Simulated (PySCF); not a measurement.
Run report: Al2Si2H6, property calculation

Al2Si2H6, computed with M06-2X/cc-pVDZ, RKS (PySCF 2.14.0).

The geometry comes from this level: PBE0-D4/def2-TZVP.

Figures and captions count atoms from 1; PySCF's output counts them from 0.

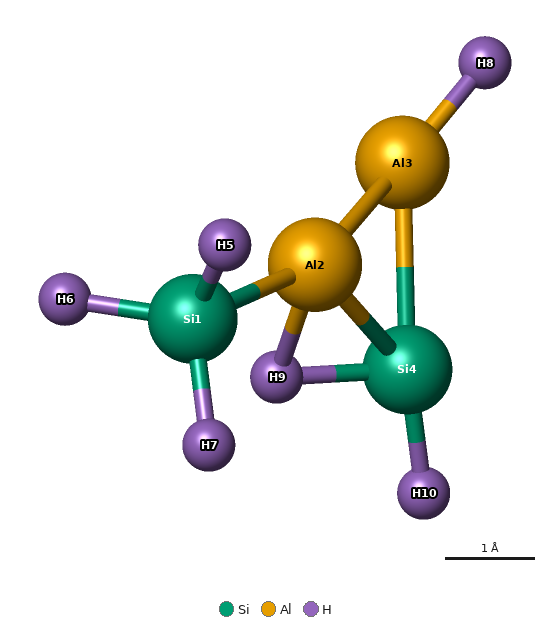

Fig. 1: The structure as given in the input (ball-and-stick view, seen at a tilt; atoms are numbered from 1 in the order of the input). Sticks mark near contacts.

Input (input.py):
```python
import numpy
from pyscf import gto, scf, dft, lo

mol = gto.M(
    atom='''
Si  -1.426500   1.264600  -1.412100
Al  -0.140100  -0.429800  -0.177000
Al   0.542000  -2.376000   1.198900
Si   1.875500  -0.449300   1.195500
H   -1.958600   0.687200  -2.679200
H   -2.589700   1.742300  -0.611500
H   -0.589800   2.446700  -1.761500
H    0.798300  -3.933700   1.336500
H    0.619900   0.509800   1.257200
H    2.952200   0.487100   1.656400
''',
    max_memory=1860,
    basis='cc-pvdz',
    verbose=4,
)

mf = dft.RKS(mol, xc='m06-2x')
mf.conv_tol = 1e-10
mf.grids.level = 3
mf.kernel()
if not mf.converged:
    mf = mf.newton().run(mf.mo_coeff, mf.mo_occ)

etot = mf.e_tot
print('Final energy', etot)
mf.analyze()
quad = mf.quad_moment()
occ = mf.mo_coeff[:, mf.mo_occ > 0]
iaos = lo.vec_lowdin(lo.iao.iao(mol, occ), mf.get_ovlp())
c = iaos.T @ mf.get_ovlp() @ occ
pop_iao, q_iao = scf.hf.mulliken_pop(lo.iao.reference_mol(mol), (c * mf.mo_occ[mf.mo_occ > 0]) @ c.T, numpy.eye(c.shape[0]), verbose=0)
print('IAO charges', numpy.round(q_iao, 4))
```

Machine: 1 thread of Arm Neoverse V1, 24 GiB of memory available, shared host.

Command:
```bash
OMP_NUM_THREADS=1 python input.py
```

The program's output:
```
PySCF version 2.14.0

[INPUT] num. atoms = 10
[INPUT] num. electrons = 60
[INPUT] charge = 0
[INPUT] spin (= nelec alpha-beta = 2S) = 0
[INPUT] symmetry False subgroup None
[INPUT] Mole.unit = angstrom
[INPUT] Symbol           X                Y                Z      unit          X                Y                Z       unit  Magmom
[INPUT]  1 Si    -1.426500000000   1.264600000000  -1.412100000000 AA   -2.695694316692   2.389747657125  -2.668482260498 Bohr   0.0
[INPUT]  2 Al    -0.140100000000  -0.429800000000  -0.177000000000 AA   -0.264750630052  -0.812204288338  -0.334481524048 Bohr   0.0
[INPUT]  3 Al     0.542000000000  -2.376000000000   1.198900000000 AA    1.024231559514  -4.489989271967   2.265592650741 Bohr   0.0
[INPUT]  4 Si     1.875500000000  -0.449300000000   1.195500000000 AA    3.544181346622  -0.849053947767   2.259167581918 Bohr   0.0
[INPUT]  5 H     -1.958600000000   0.687200000000  -2.679200000000 AA   -3.701217587573   1.298619792801  -5.062954232935 Bohr   0.0
[INPUT]  6 H     -2.589700000000   1.742300000000  -0.611500000000 AA   -4.893823744786   3.292469826830  -1.155567525172 Bohr   0.0
[INPUT]  7 H     -0.589800000000   2.446700000000  -1.761500000000 AA   -1.114560468268   4.623592908973  -3.328752568421 Bohr   0.0
[INPUT]  8 H      0.798300000000  -3.933700000000   1.336500000000 AA    1.508568365240  -7.433615656202   2.525618965481 Bohr   0.0
[INPUT]  9 H      0.619900000000   0.509800000000   1.257200000000 AA    1.171441224618   0.963382378303   2.375763683803 Bohr   0.0
[INPUT] 10 H      2.952200000000   0.487100000000   1.656400000000 AA    5.578849464941   0.920485595276   3.130142352730 Bohr   0.0

nuclear repulsion = 261.620439216696
number of shells = 38
number of NR pGTOs = 206
number of NR cGTOs = 102
basis = cc-pvdz
ecp = {}

******** <class 'pyscf.dft.rks.RKS'> ********
method = RKS
initial guess = minao
damping factor = 0
level_shift factor = 0
DIIS = <class 'pyscf.scf.diis.CDIIS'>
diis_start_cycle = 1
diis_space = 8
diis_damp = 0
SCF conv_tol = 1e-10
SCF conv_tol_grad = None
SCF max_cycles = 50
direct_scf = True
direct_scf_tol = 1e-13
XC library pyscf.dft.libxc version 7.0.0
    S. Lehtola, C. Steigemann, M. J.T. Oliveira, and M. A.L. Marques.,  SoftwareX 7, 1–5 (2018)
XC functionals = m06-2x
    Y. Zhao and D. G. Truhlar.,  Theor. Chem. Acc. 120, 215 (2008)
    Y. Zhao and D. G. Truhlar.,  Theor. Chem. Acc. 120, 215 (2008)
radial grids:
    Treutler-Ahlrichs [JCP 102, 346 (1995); DOI:10.1063/1.469408] (M4) radial grids

becke partition: Becke, JCP 88, 2547 (1988); DOI:10.1063/1.454033
pruning grids: <function nwchem_prune>
grids dens level: 3
symmetrized grids: False
atomic radii adjust function: <function treutler_atomic_radii_adjust>
small_rho_cutoff = 0
Set gradient conv threshold to 1e-05
Initial guess from minao.
tot grids = 135568
init E= -1067.39604647468
  HOMO = -0.213186788607541  LUMO = -0.0710778699859487  gap/eV = 3.86698
cycle= 1 E= -1067.26809951386  delta_E= 0.128  |g|= 0.142  |ddm|= 2.26
  HOMO = -0.252977361386486  LUMO = -0.0500103597414618  gap/eV = 5.52301
cycle= 2 E= -1067.27870065834  delta_E= -0.0106  |g|= 0.0756  |ddm|= 0.393
  HOMO = -0.25291749657013  LUMO = -0.0432605856261665  gap/eV = 5.70506
cycle= 3 E= -1067.28112875981  delta_E= -0.00243  |g|= 0.0431  |ddm|= 0.164
  HOMO = -0.251593286514366  LUMO = -0.0411946848856524  gap/eV = 5.72524
cycle= 4 E= -1067.28216417969  delta_E= -0.00104  |g|= 0.00597  |ddm|= 0.0727
  HOMO = -0.252342579660263  LUMO = -0.0415516977190264  gap/eV = 5.73591
cycle= 5 E= -1067.28219309985  delta_E= -2.89e-05  |g|= 0.00193  |ddm|= 0.0198
  HOMO = -0.252347053121108  LUMO = -0.0416292263406237  gap/eV = 5.73392
cycle= 6 E= -1067.28219576749  delta_E= -2.67e-06  |g|= 0.000774  |ddm|= 0.00603
  HOMO = -0.252333072650399  LUMO = -0.0415690320844766  gap/eV = 5.73518
cycle= 7 E= -1067.28219625488  delta_E= -4.87e-07  |g|= 0.000228  |ddm|= 0.00215
  HOMO = -0.25231485358097  LUMO = -0.0415561877582442  gap/eV = 5.73504
cycle= 8 E= -1067.28219630785  delta_E= -5.3e-08  |g|= 5.66e-05  |ddm|= 0.000843
  HOMO = -0.252322790243137  LUMO = -0.0415609870992462  gap/eV = 5.73512
cycle= 9 E= -1067.28219631258  delta_E= -4.73e-09  |g|= 2.46e-05  |ddm|= 0.000222
  HOMO = -0.252318222794378  LUMO = -0.0415578762649755  gap/eV = 5.73508
cycle= 10 E= -1067.28219631315  delta_E= -5.67e-10  |g|= 6.95e-06  |ddm|= 6.29e-05
  HOMO = -0.252319042607929  LUMO = -0.041558231192363  gap/eV = 5.73509
cycle= 11 E= -1067.28219631322  delta_E= -7.78e-11  |g|= 1.8e-06  |ddm|= 2.54e-05
  HOMO = -0.252318710251438  LUMO = -0.0415581015209485  gap/eV = 5.73509
```

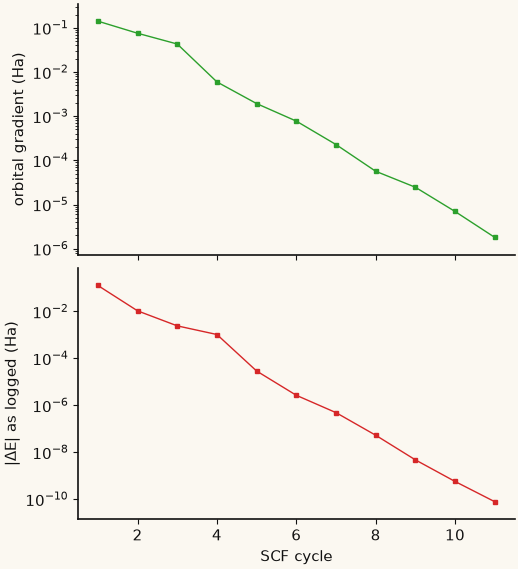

Fig. 2: Convergence of the self-consistent field: orbital gradient and size of the energy change against the SCF cycle. The residual falls at every step.

```
Extra cycle  E= -1067.28219631323  delta_E= -1.59e-12  |g|= 9.15e-07  |ddm|= 5.67e-06
converged SCF energy = -1067.28219631323
Final energy -1067.2821963132253
**** SCF Summaries ****
Total Energy =                       -1067.282196313225313
Nuclear Repulsion Energy =             261.620439216695615
One-electron Energy =                -2001.780275061894145
Two-electron Energy =                  672.877639531973273
Two-electron Coulomb Energy =          754.113077181836161
DFT Exchange-Correlation Energy =      -81.235437649862902
HOMO-LUMO gap [eV] =                     5.735088281975520
**** MO energy ****
MO #1   energy= -67.0236388551746  occ= 2
MO #2   energy= -67.0167511386328  occ= 2
MO #3   energy= -56.880286149301   occ= 2
MO #4   energy= -56.8741304867745  occ= 2
MO #5   energy= -5.5555146313995   occ= 2
MO #6   energy= -5.55006815563861  occ= 2
MO #7   energy= -4.39444326246426  occ= 2
MO #8   energy= -4.38894831238849  occ= 2
MO #9   energy= -3.86375159710191  occ= 2
MO #10  energy= -3.86197785305337  occ= 2
MO #11  energy= -3.86115932562128  occ= 2
MO #12  energy= -3.85785927043641  occ= 2
MO #13  energy= -3.85780392170472  occ= 2
MO #14  energy= -3.85779512540512  occ= 2
MO #15  energy= -2.89557838709277  occ= 2
MO #16  energy= -2.89368827288084  occ= 2
MO #17  energy= -2.8917479923309   occ= 2
MO #18  energy= -2.89089516208169  occ= 2
MO #19  energy= -2.88811414917131  occ= 2
MO #20  energy= -2.88645552372397  occ= 2
MO #21  energy= -0.629770080380416 occ= 2
MO #22  energy= -0.605729440652512 occ= 2
MO #23  energy= -0.469762430450813 occ= 2
MO #24  energy= -0.441353361545654 occ= 2
MO #25  energy= -0.403241486392144 occ= 2
MO #26  energy= -0.402914951145308 occ= 2
MO #27  energy= -0.358458816700458 occ= 2
MO #28  energy= -0.355525368007265 occ= 2
MO #29  energy= -0.254359153733447 occ= 2
MO #30  energy= -0.252318710251438 occ= 2
MO #31  energy= -0.0415581015209485 occ= 0
MO #32  energy= -0.0318691795211514 occ= 0
MO #33  energy= -0.000686587874190181 occ= 0
MO #34  energy= 0.00998425678847936 occ= 0
MO #35  energy= 0.0186325344414391 occ= 0
MO #36  energy= 0.0494607472449722 occ= 0
MO #37  energy= 0.0851603176991618 occ= 0
MO #38  energy= 0.0871418982658847 occ= 0
MO #39  energy= 0.113723934448207  occ= 0
MO #40  energy= 0.121428199236311  occ= 0
MO #41  energy= 0.127222920080772  occ= 0
MO #42  energy= 0.134947397874288  occ= 0
MO #43  energy= 0.174896524077806  occ= 0
MO #44  energy= 0.190885290211686  occ= 0
MO #45  energy= 0.205686130357521  occ= 0
MO #46  energy= 0.221857779716946  occ= 0
MO #47  energy= 0.242677925269248  occ= 0
MO #48  energy= 0.25677988245417   occ= 0
MO #49  energy= 0.262067830239227  occ= 0
MO #50  energy= 0.27309936169888   occ= 0
MO #51  energy= 0.279471623596872  occ= 0
MO #52  energy= 0.29733209816078   occ= 0
MO #53  energy= 0.323280745333733  occ= 0
MO #54  energy= 0.329723626580912  occ= 0
MO #55  energy= 0.339561711912925  occ= 0
MO #56  energy= 0.343464397135816  occ= 0
MO #57  energy= 0.359922370568851  occ= 0
MO #58  energy= 0.370478264786179  occ= 0
MO #59  energy= 0.375458160477064  occ= 0
MO #60  energy= 0.392431153627496  occ= 0
MO #61  energy= 0.417800297782243  occ= 0
MO #62  energy= 0.424504051579353  occ= 0
MO #63  energy= 0.430947319904349  occ= 0
MO #64  energy= 0.458078068298141  occ= 0
MO #65  energy= 0.464786763949055  occ= 0
MO #66  energy= 0.491610918358644  occ= 0
MO #67  energy= 0.500313921002028  occ= 0
MO #68  energy= 0.518282098962875  occ= 0
MO #69  energy= 0.524623086411526  occ= 0
MO #70  energy= 0.542354732087959  occ= 0
MO #71  energy= 0.565851873736364  occ= 0
MO #72  energy= 0.569420124130447  occ= 0
MO #73  energy= 0.609477735984106  occ= 0
MO #74  energy= 0.640744350922037  occ= 0
MO #75  energy= 0.665785616087526  occ= 0
MO #76  energy= 0.691477138950411  occ= 0
MO #77  energy= 0.73166081368965   occ= 0
MO #78  energy= 0.760854766665198  occ= 0
MO #79  energy= 0.82476056627728   occ= 0
MO #80  energy= 0.890333415814566  occ= 0
MO #81  energy= 0.946003191661832  occ= 0
MO #82  energy= 0.969845511312213  occ= 0
MO #83  energy= 0.972355338151444  occ= 0
MO #84  energy= 1.06314531138774   occ= 0
MO #85  energy= 1.29534324550395   occ= 0
MO #86  energy= 1.40350805545842   occ= 0
MO #87  energy= 1.42906420838919   occ= 0
MO #88  energy= 1.43093972239305   occ= 0
MO #89  energy= 1.48116646167026   occ= 0
MO #90  energy= 1.50530320203984   occ= 0
MO #91  energy= 1.52123019432584   occ= 0
MO #92  energy= 1.54833703967023   occ= 0
MO #93  energy= 1.57326199030202   occ= 0
MO #94  energy= 1.66924915725668   occ= 0
MO #95  energy= 1.67501249751659   occ= 0
MO #96  energy= 1.69666073643229   occ= 0
MO #97  energy= 1.82859975440577   occ= 0
MO #98  energy= 1.83975456517154   occ= 0
MO #99  energy= 1.87636915887465   occ= 0
MO #100 energy= 1.95620556666635   occ= 0
MO #101 energy= 1.9717830687981    occ= 0
MO #102 energy= 1.97435522278543   occ= 0
 ** Mulliken pop on meta-lowdin orthogonal AOs  **
 ** Mulliken pop  **
pop of  0 Si 1s           2.00000
pop of  0 Si 2s           1.99983
pop of  0 Si 3s           1.10737
pop of  0 Si 4s           0.00288
pop of  0 Si 2px          1.99996
pop of  0 Si 2py          1.99996
pop of  0 Si 2pz          1.99996
pop of  0 Si 3px          0.89225
pop of  0 Si 3py          0.91722
pop of  0 Si 3pz          0.88921
pop of  0 Si 4px          0.00656
pop of  0 Si 4py          0.00608
pop of  0 Si 4pz          0.00635
pop of  0 Si 3dxy         0.00622
pop of  0 Si 3dyz         0.00483
pop of  0 Si 3dz^2        0.00245
pop of  0 Si 3dxz         0.00521
pop of  0 Si 3dx2-y2      0.00141
pop of  1 Al 1s           2.00000
pop of  1 Al 2s           1.99979
pop of  1 Al 3s           1.07863
pop of  1 Al 4s           0.00453
pop of  1 Al 2px          1.99991
pop of  1 Al 2py          1.99992
pop of  1 Al 2pz          1.99989
pop of  1 Al 3px          0.59584
pop of  1 Al 3py          0.72560
pop of  1 Al 3pz          0.42895
pop of  1 Al 4px          0.00466
pop of  1 Al 4py          0.00630
pop of  1 Al 4pz          0.00509
pop of  1 Al 3dxy         0.00372
pop of  1 Al 3dyz         0.00396
pop of  1 Al 3dz^2        0.00648
pop of  1 Al 3dxz         0.00450
pop of  1 Al 3dx2-y2      0.00351
pop of  2 Al 1s           1.99999
pop of  2 Al 2s           1.99976
pop of  2 Al 3s           1.02421
pop of  2 Al 4s           0.00482
pop of  2 Al 2px          1.99991
pop of  2 Al 2py          1.99993
pop of  2 Al 2pz          1.99989
pop of  2 Al 3px          0.59332
pop of  2 Al 3py          0.80448
pop of  2 Al 3pz          0.39805
pop of  2 Al 4px          0.00344
pop of  2 Al 4py          0.00742
pop of  2 Al 4pz          0.00249
pop of  2 Al 3dxy         0.00592
pop of  2 Al 3dyz         0.00677
pop of  2 Al 3dz^2        0.00203
pop of  2 Al 3dxz         0.00153
pop of  2 Al 3dx2-y2      0.00231
pop of  3 Si 1s           2.00000
pop of  3 Si 2s           1.99984
pop of  3 Si 3s           1.21858
pop of  3 Si 4s           0.00404
pop of  3 Si 2px          1.99994
pop of  3 Si 2py          1.99996
pop of  3 Si 2pz          1.99996
pop of  3 Si 3px          0.73871
pop of  3 Si 3py          0.97096
pop of  3 Si 3pz          1.04490
pop of  3 Si 4px          0.00567
pop of  3 Si 4py          0.00539
pop of  3 Si 4pz          0.00074
pop of  3 Si 3dxy         0.00768
pop of  3 Si 3dyz         0.00137
pop of  3 Si 3dz^2        0.00423
pop of  3 Si 3dxz         0.00574
pop of  3 Si 3dx2-y2      0.00345
pop of  4 H 1s            1.06669
pop of  4 H 2s            0.00332
pop of  4 H 2px           0.00049
pop of  4 H 2py           0.00048
pop of  4 H 2pz           0.00256
pop of  5 H 1s            1.06464
pop of  5 H 2s            0.00350
pop of  5 H 2px           0.00217
pop of  5 H 2py           0.00040
pop of  5 H 2pz           0.00097
pop of  6 H 1s            1.06436
pop of  6 H 2s            0.00363
pop of  6 H 2px           0.00110
pop of  6 H 2py           0.00225
pop of  6 H 2pz           0.00022
pop of  7 H 1s            1.09221
pop of  7 H 2s            0.00123
pop of  7 H 2px           0.00013
pop of  7 H 2py           0.00298
pop of  7 H 2pz           0.00005
pop of  8 H 1s            1.03974
pop of  8 H 2s            0.00424
pop of  8 H 2px           0.00088
pop of  8 H 2py           0.00233
pop of  8 H 2pz           0.00155
pop of  9 H 1s            1.04373
pop of  9 H 2s            0.00433
pop of  9 H 2px           0.00166
pop of  9 H 2py           0.00141
pop of  9 H 2pz           0.00031
 ** Mulliken atomic charges  **
charge of    0Si =      0.15225
charge of    1Al =      0.12871
charge of    2Al =      0.14375
charge of    3Si =     -0.01116
charge of    4H =     -0.07354
charge of    5H =     -0.07168
charge of    6H =     -0.07157
charge of    7H =     -0.09659
charge of    8H =     -0.04873
charge of    9H =     -0.05144
Dipole moment(X, Y, Z, Debye): -0.21621, -0.32969,  0.08923
Traceless quadrupole moment (Debye*A):

IAO charges [ 0.1892  0.1765  0.2347 -0.0211 -0.093  -0.0913 -0.091  -0.1531 -0.082
 -0.0689]
```

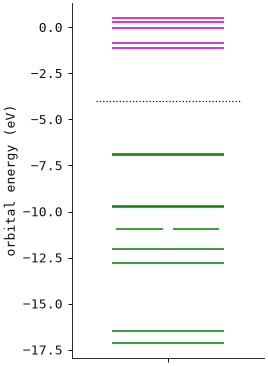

Fig. 3: Orbital energies near the frontier; the dotted line parts filled from empty levels, and levels within 0.02 eV of each other stand side by side. Highest filled −6.87 eV, lowest empty −1.13 eV, 5.74 eV apart.

Results in brief:

| quantity | value |
| --- | --- |
| outcome | converged |
| total energy | −1067.282196 hartree |
| basis functions | 102 |
| HOMO | −6.87 eV |
| LUMO | −1.13 eV |
| dipole moment | 0.40 D |
| wall time | 48 s |
| peak memory | 0.54 GiB |
